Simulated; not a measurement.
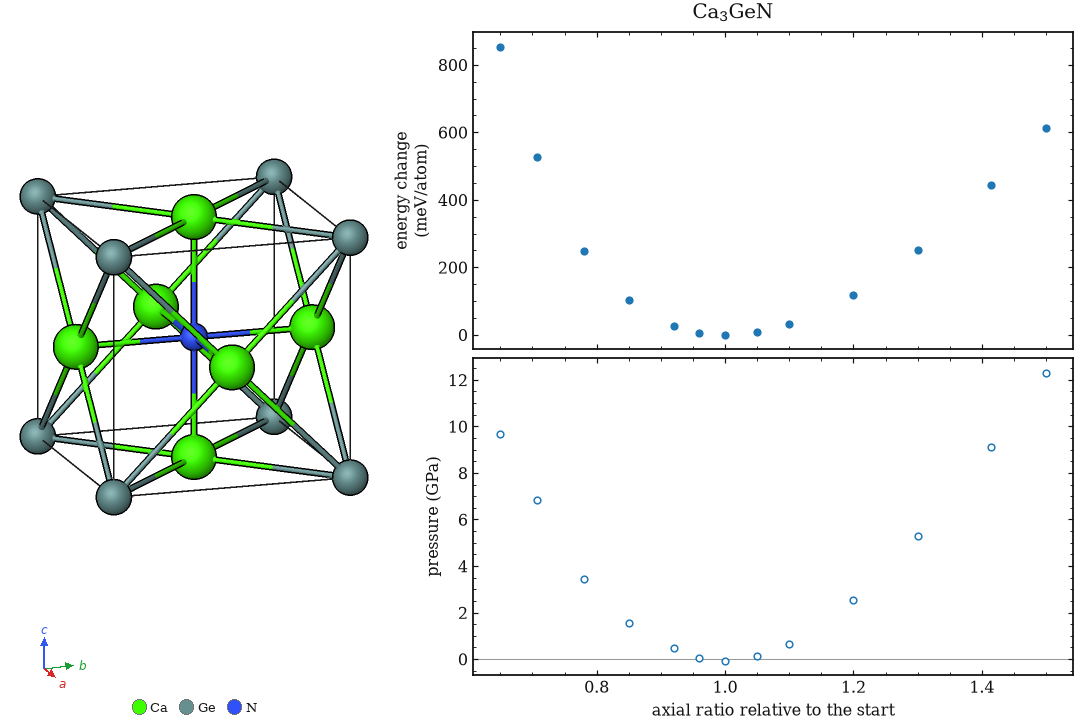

The figure shows the energy change and pressure against relative axial ratio for Ca₃GeN, space group Pm-3m (No. 221). The cell is drawn beside the plot.

Structure:
```yaml
crystal:
  lattice:
    - [4.75730, 0.00000, 0.00000]
    - [0.00000, 4.75730, 0.00000]
    - [0.00000, 0.00000, 4.75730]
  atoms:
    - { symbol: Ca, position: [0.00000, 0.50000, 0.50000] }
    - { symbol: Ca, position: [0.50000, 0.00000, 0.50000] }
    - { symbol: Ca, position: [0.50000, 0.50000, 0.00000] }
    - { symbol: Ge, position: [0.00000, 0.00000, 0.00000] }
    - { symbol: N, position: [0.50000, 0.50000, 0.50000] }
```

Computed with an electronic-structure code: deformation of a crystal at fixed volume, lengths along the axis scaled against those across it, fractional coordinates fixed, by plane-wave density functional theory with PAW datasets, free energies less that of the undisturbed cell, pressure positive in compression; scalar-relativistic. Level: PBEsol, no spin polarisation.

wave cutoff 420 eV; k mesh 12×12×12; occupations Gaussian; smearing width 0.15 eV; k shift (0, 0, 0) (mesh steps); start as given; path tetragonal; axis direction (0, 0, 1) (Cartesian unit vector).

Question: Where is the energy change lowest, and are there other minima?

Answer: The lowest computed point is at relative axial ratio 1.000 (0 meV/atom), and no other minimum shows.

Question: What does the pressure do across the range?

Answer: It goes from 9.7 GPa at relative axial ratio 0.650 to 12.3 GPa at 1.500, not monotonically, with a low of −0.1 GPa at 1.000.

Caveats: no spin polarisation, a magnetic state may lie lower; reference crystal is not relaxed.

The computed values:

```json
{"axial ratio relative to the start": "0.650", "energy change (meV/atom)": "854", "pressure (GPa)": "9.7"}
{"axial ratio relative to the start": "0.707", "energy change (meV/atom)": "528", "pressure (GPa)": "6.8"}
{"axial ratio relative to the start": "0.780", "energy change (meV/atom)": "249", "pressure (GPa)": "3.4"}
{"axial ratio relative to the start": "0.850", "energy change (meV/atom)": "102", "pressure (GPa)": "1.5"}
{"axial ratio relative to the start": "0.920", "energy change (meV/atom)": "25", "pressure (GPa)": "0.5"}
{"axial ratio relative to the start": "0.960", "energy change (meV/atom)": "6", "pressure (GPa)": "0.1"}
{"axial ratio relative to the start": "1.000", "energy change (meV/atom)": "0", "pressure (GPa)": "-0.1"}
{"axial ratio relative to the start": "1.050", "energy change (meV/atom)": "8", "pressure (GPa)": "0.1"}
{"axial ratio relative to the start": "1.100", "energy change (meV/atom)": "31", "pressure (GPa)": "0.6"}
{"axial ratio relative to the start": "1.200", "energy change (meV/atom)": "119", "pressure (GPa)": "2.6"}
{"axial ratio relative to the start": "1.300", "energy change (meV/atom)": "251", "pressure (GPa)": "5.3"}
{"axial ratio relative to the start": "1.414", "energy change (meV/atom)": "443", "pressure (GPa)": "9.1"}
{"axial ratio relative to the start": "1.500", "energy change (meV/atom)": "612", "pressure (GPa)": "12.3"}
```

Cost: 13 of the runs behind this (PBEsol single point; inputs of 5 atoms) needed 14 to 48 s of wall time each (median 35 s), on one thread of Arm Neoverse V1. Launch command: `dft run input.yaml --threads 1 --pin off --max-ram 2560MiB --backend cpu --events-out ev --progress --plain --runs-dir out`. The hosts were shared, and the program was a development build.
